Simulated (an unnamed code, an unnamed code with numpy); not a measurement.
# Th3N4: gap against pressure, fitted and tested on a withheld row

System: Th3N4, 3 Th and 4 N in the cell, space group R-3m. Cell as run: a = 9.400, b = 9.400, c = 9.400 Å, angles 23.8, 23.8, 23.8°, 7 atoms. From the study “Th3N4: band edges against volume”.

Method: DFT PBEsol, scalar-relativistic, plane waves, PAW (unnamed code). Settings shared by all rows: cutoff 420 eV, 9×9×9 k-mesh, Gaussian occupations. A parabola through the 3 points from -4.0 to 3.5 GPa with the conduction minimum at F gives a gap of 1.31 eV and a slope of -16 meV/GPa at zero pressure. Semilocal functionals usually give gaps that are too small, and light masses that are too light along with them. Spin–orbit coupling is left out, which can shift and split bands of the heavier elements.

Computed values, one withheld:

```csv
pressure (GPa),gap (eV)
-9.81,1.5415
-7.06,1.4594
-4,?
-0.44,1.3180
3.47,1.2683
```

Q: Fit the rows given and predict the gap at pressure = -4 GPa.

**Law.** While the same band edges bound the gap, it moves smoothly with the deformation; a parabola in x, the pressure holds the slope and its change. In symbols, E_g = c0 + c1 x + c2 x², with gap in eV.

**Fit.** Least squares on 4 rows gives c0 = 1.31071, c1 = -0.015122 and c2 = 8.5321e-4.

```csv
pressure (GPa),computed,fit,computed − fit
-9.81,1.5415,1.54117,0.00033
-7.06,1.4594,1.46000,-0.00060
-0.44,1.3180,1.31753,0.00047
3.47,1.2683,1.26851,-0.00021
```

The slope at x = 0 is -0.0151 eV per GPa.

**Prediction.** At pressure = -4 GPa the law predicts 1.38485 eV. The computed value is 1.3884 eV, 0.00355 above the prediction (0.3 % of it). The row lies between fitted rows, so this is an interpolation.

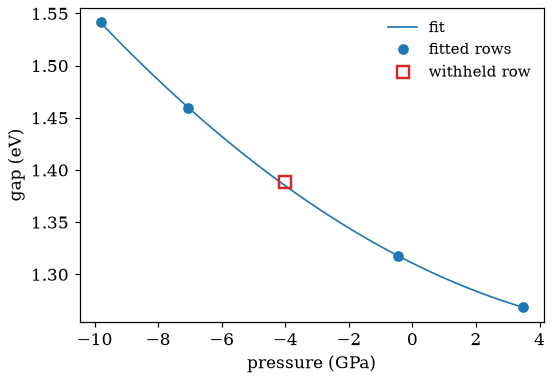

The rows, the fitted law and the withheld row.

Wall times in the study that this comes from, which may hold more runs than are used here (unnamed code, PBEsol, Th3N4, 7 atoms, cutoff 420 eV), all on 4 threads of AMD EPYC 9B45 (Zen 5), shared host:

| run | k-mesh | dense mesh | runs | wall time |
| --- | --- | --- | --- | --- |
| SCF | 6×6×6 | – | 1 | 0.99 s |
| relaxation of atoms | 9×9×9 | – | 1 | 13 s |
| SCF, dense-mesh levels and bands, from a saved state | 9×9×9 | 12×12×12 | 5 | 5.2 to 6.2 s each |
| SCF and states at listed k-points, from a saved state | 9×9×9 | – | 15 | 2 to 6.4 s each |
| cell relaxation | 9×9×9 | – | 4 | 17 to 24 s each |

Each time is that of one step. Some steps read the files of earlier runs, which need not all be listed here.

[Launcher and loader lines and one remark on files are left out of these logs.]

[Logs are printed without paths, hosts, clocks, repeated set-up lines and the standing remarks that a program may print on its own settings, such as how far it seeks lower states.]

[Hosts, paths, dates, database ids (printed as entryN), source tags and the programs' standing remarks are cut or masked in the printed files.]
